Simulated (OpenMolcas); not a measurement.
# Multiconfigurational calculation for Ce³⁺

System: Ce³⁺, among 2 point charges of −1 e at 2.47 Å, linear (D∞h), whose field is part of the energies.
Method: state-averaged CASSCF, active space 1 electron in the shell 4f, basis ANO-RCC-VDZP, DKH2 scalar Hamiltonian, spin-orbit coupling by RASSI with atomic mean-field integrals (OpenMolcas).

**Input file**
```
&GATEWAY
Coord
1

Ce 0.0 0.0 0.0
Basis=ANO-RCC-VDZP
Group=XYZ
NoMove
AngMom=0.0 0.0 0.0
AMFI
XField
1 Angstrom 0
0.000000 0.000000 2.470000 -1.000000
&SEWARD
&RASSCF
FileOrb=start.orb
Symmetry=2
Spin=2
nActEl=1 0 0
Inactive=15 12
Ras2=0 7
CIRoot=7 7 1
SDav=7
CIMx=300
Iter=120 100
PrWF=0.3
OrbListing=Nothing
MaxOrb=0
>>> COPY $Project.JobIph JOB001
&RASSI
NrOfJobIphs=1 7
1 2 3 4 5 6 7
IphNames
JOB001
EJob
SpinOrbit
DIPRint=1.0
SOCoupling=1000.0
Subsets=2
Property=9
'ANGMOM' 1 'ANGMOM' 2 'ANGMOM' 3 'MLTPL  1' 1 'MLTPL  1' 2 'MLTPL  1' 3
'AMFI' 1 'AMFI' 2 'AMFI' 3
SOProperty=3
'ANGMOM' 1 'ANGMOM' 2 'ANGMOM' 3
```

The file start.orb holds starting orbitals from an earlier step. A driver script formed the levels outside the program, from RASSI's spin-orbit matrix and the active-space energies, averaged over the components of each term or state.

Hardware: 1 thread of Arm Neoverse V2, 24 GiB of memory available, shared host.

Run as:
```bash
OMP_NUM_THREADS=1 MOLCAS_MEM=2252 MOLCAS_PROJECT=a pymolcas a.inp > a.log  # once for each step of the input, in one work folder
```

**The program's output (extracts)**
```
--- SEWARD ---
Basis set label: CE.ANO-RCC...7S6P4D2F1G.

      Electronic valence basis set:
      ------------------
      Associated Effective Charge  58.000000 au
      Associated Actual Charge     58.000000 au
      Nuclear Model: Point charge

      Shell  nPrim  nBasis  Cartesian Spherical Contaminant
         s      25       7        X
         p      22       6        X
         d      15       4                 X
         f      11       2                 X
         g       4       1                 X
                  Relativistic Douglas-Kroll-Hess integrals:
                    - DKH order of Hamiltonian: 2
                    - DKH order of Properties : 0
                  Atomic mean-field integrals
--- RASSCF ---
Wave function specifications:
      -----------------------------

      Number of closed shell electrons          54
      Number of electrons in active shells       1
      Max number of holes in RAS1 space          0
      Max nr of electrons in RAS3 space          0
      Number of inactive orbitals               27
      Number of active orbitals                  7
      Number of secondary orbitals              34
      Spin quantum number                      0.5
      State symmetry                             2
Orbital specifications:
      -----------------------

      Symmetry species                           1   2
                                                ag  au
      Frozen orbitals                            0   0
      Inactive orbitals                         15  12
      Active orbitals                            0   7
      RAS1 orbitals                              0   0
      RAS2 orbitals                              0   7
      RAS3 orbitals                              0   0
      Secondary orbitals                        21  13
      Deleted orbitals                           0   0
      Number of basis functions                 36  32
      Number of CSFs                             7
      Number of root(s) required                 7
      Iter CI   SX   CI       RASSCF       Energy    max ROT     max BLB   max BLB  Level Ln srch  Step   QN
          iter iter root      energy       change     param      element    value   shift minimum  type update
 Nr of preliminary CI iterations:   1
      Total energies have been shifted. Add                -8000.00 au
        1   1    6    0  -853.31327301    0.00E+00  -7.25E-02   12  22 2  1.23E-01*  0.42   0.00    SX    NO
        2   1    6    0  -853.33724907   -2.40E-02*  8.54E-03   12  22 2  2.95E-02*  0.52   0.00    SX    NO
        3   1    5    0  -853.33864054   -1.39E-03*  3.20E-03   12  22 2  1.29E-02*  0.51   0.00    SX    NO
        4   1    5    0  -853.33877678   -1.36E-04*  1.13E-03   12  22 2  4.52E-03*  0.52   0.00    SX    NO
        5   1    5    0  -853.33879507   -1.83E-05*  7.03E-04   12  22 2  1.76E-03*  0.52   1.62    LS   YES
        6   1    4    0  -853.33879824   -3.17E-06*  2.13E-04   12  16 2  6.59E-04*  0.52   1.00    QN   YES
        7   1    4    0  -853.33879873   -4.88E-07* -1.51E-04   12  16 2  3.25E-04*  0.52   1.24    QN   YES
        8   1    4    0  -853.33879882   -9.47E-08*  5.05E-05   12  16 2  8.95E-05   0.52   1.28    QN   YES
        9   1    3    0  -853.33879883   -8.58E-09   6.57E-06   12  29 2  1.50E-05   0.52   1.11    QN   YES
      Convergence after  9 iterations
       10   1    3    0  -853.33879883   -4.00E-10   6.57E-06   12  29 2  5.96E-06   0.52   1.11    QN   YES
      Natural orbitals and occupation numbers for root  1
      sym 2:   0.000000   0.000000  -0.000000  -0.000000   0.000000  -0.000000   1.000000
      Natural orbitals and occupation numbers for root  2
      sym 2:   1.000000  -0.000000   0.000000   0.000000   0.000000   0.000000  -0.000000
      Natural orbitals and occupation numbers for root  3
      sym 2:   1.000000   0.000000   0.000000   0.000000   0.000000   0.000000   0.000000
::    RASSCF root number  1 Total energy:  -8853.34357996
::    RASSCF root number  2 Total energy:  -8853.34357996
::    RASSCF root number  3 Total energy:  -8853.33948889
::    RASSCF root number  4 Total energy:  -8853.33948889
::    RASSCF root number  5 Total energy:  -8853.33579546
::    RASSCF root number  6 Total energy:  -8853.33579546
::    RASSCF root number  7 Total energy:  -8853.33386323
--- RASSI ---
SPIN-FREE ENERGIES:
  (Shifted by EMIN (a.u.) =      -8853.3435799603)

 SF State       Relative EMIN(au)   Rel lowest level(eV)    D:o, cm**(-1)      L_eff

     1             0.0000000000        0.0000000000              0.0000         3.0
     2             0.0000000000        0.0000000000              0.0000         3.0
     3             0.0040910731        0.1113237693            897.8868         3.0
     4             0.0040910731        0.1113237693            897.8868         3.0
     5             0.0077845050        0.2118271721           1708.5014         3.0
     6             0.0077845050        0.2118271721           1708.5014         3.0
     7             0.0097167339        0.2644057994           2132.5766         3.0
     Dipole printing threshold changed to   1.00000000E+00
Eigenvalues of complex Hamiltonian:
   -----------------------------------
  (Shifted by EMIN (a.u.) =      -8853.3435799603)

 SO State       Relative EMIN(au)   Rel lowest level(eV)    D:o, cm**(-1)     J-value

     1            -0.0058330523        0.0000000000              0.0000         1.2
     2            -0.0058330523        0.0000000000              0.0000         1.2
     3            -0.0013897448        0.1209085550            975.1933         2.1
     4            -0.0013897448        0.1209085550            975.1933         2.1
     5             0.0021426103        0.2170288343           1750.4556         2.5
     6             0.0021426103        0.2170288343           1750.4556         2.5
     7             0.0046995736        0.2866073505           2311.6442         1.4
     8             0.0046995736        0.2866073505           2311.6442         1.4
     9             0.0083789233        0.3867275561           3119.1681         2.6
    10             0.0083789233        0.3867275561           3119.1681         2.6
    11             0.0117067460        0.4772822258           3849.5408         3.2
    12             0.0117067460        0.4772822258           3849.5408         3.2
    13             0.0137628340        0.5332312307           4300.7999         3.5
    14             0.0137628340        0.5332312307           4300.7999         3.5
Weights of the five most important spin-orbit-free states for each spin-orbit state.

 SO State  Total energy (au)           Spin-free states, spin, and weights
 -------------------------------------------------------------------------------------------------------
    1        -0.005833       2 0.5  0.4601    1 0.5  0.4601    4 0.5  0.0399    3 0.5  0.0399    5 0.5  0.0000
    2        -0.005833       2 0.5  0.4601    1 0.5  0.4601    4 0.5  0.0399    3 0.5  0.0399    5 0.5  0.0000
    3        -0.001390       3 0.5  0.4112    4 0.5  0.4112    5 0.5  0.0888    6 0.5  0.0888    1 0.5  0.0000
    4        -0.001390       3 0.5  0.4112    4 0.5  0.4112    5 0.5  0.0888    6 0.5  0.0888    1 0.5  0.0000
    5         0.002143       7 0.5  0.3482    6 0.5  0.3259    5 0.5  0.3259    4 0.5  0.0000    3 0.5  0.0000
    6         0.002143       7 0.5  0.3482    6 0.5  0.3259    5 0.5  0.3259    4 0.5  0.0000    3 0.5  0.0000
    7         0.004700       1 0.5  0.5000    2 0.5  0.5000    5 0.5  0.0000    7 0.5  0.0000    6 0.5  0.0000
    8         0.004700       1 0.5  0.5000    2 0.5  0.5000    5 0.5  0.0000    7 0.5  0.0000    6 0.5  0.0000
    9         0.008379       4 0.5  0.4601    3 0.5  0.4601    2 0.5  0.0399    1 0.5  0.0399    5 0.5  0.0000
   10         0.008379       4 0.5  0.4601    3 0.5  0.4601    2 0.5  0.0399    1 0.5  0.0399    5 0.5  0.0000
   11         0.011707       5 0.5  0.4112    6 0.5  0.4112    3 0.5  0.0888    4 0.5  0.0888    7 0.5  0.0000
   12         0.011707       5 0.5  0.4112    6 0.5  0.4112    3 0.5  0.0888    4 0.5  0.0888    7 0.5  0.0000
```

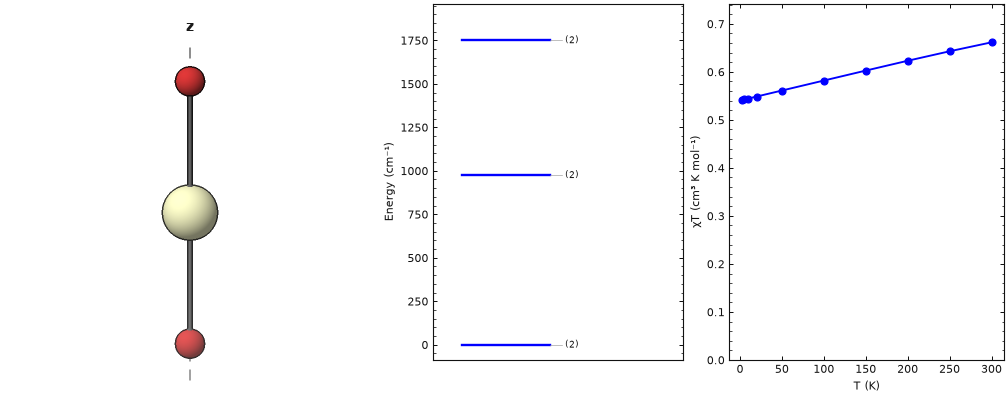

Figure 1. Ce³⁺ (4f) among 2 point charges of −1 e at 2.47 Å, arranged as: linear (D∞h), with its levels and susceptibility. Labels give the representation in O, Td, D4 or D3 as the site allows (double group for half-integer spin) where it could be assigned and, in brackets, the degeneracy; spin-free states, where drawn, share the zero of the spin-orbit levels. Powder susceptibility by Van Vleck's formula. The ground level is a Kramers doublet, 100 % from states of spin multiplicity 2, effective J = 2.51, with |mJ| = 5/2 the largest share (100 %). Its principal g values are 0.00, 0.00 and 4.16, easy-axis. The next level lies at 975 cm⁻¹. The lowest J multiplet spreads over 1,750 cm⁻¹. χT is 0.541 cm³ K mol⁻¹ at 2 K and 0.662 at 300 K, an effective moment of 2.30 μB.

**Summary**

| quantity | value |
| --- | --- |
| outcome | converged |
| energy of the lowest spin-free term | −8853.34358 hartree |
| energy of the lowest spin-orbit level | −8853.34941 hartree |
| largest spread among components of a term | 0.0 cm⁻¹ |
| wall time | 1.8 s |

**Remarks**

To bear in mind: point charges have no covalency.
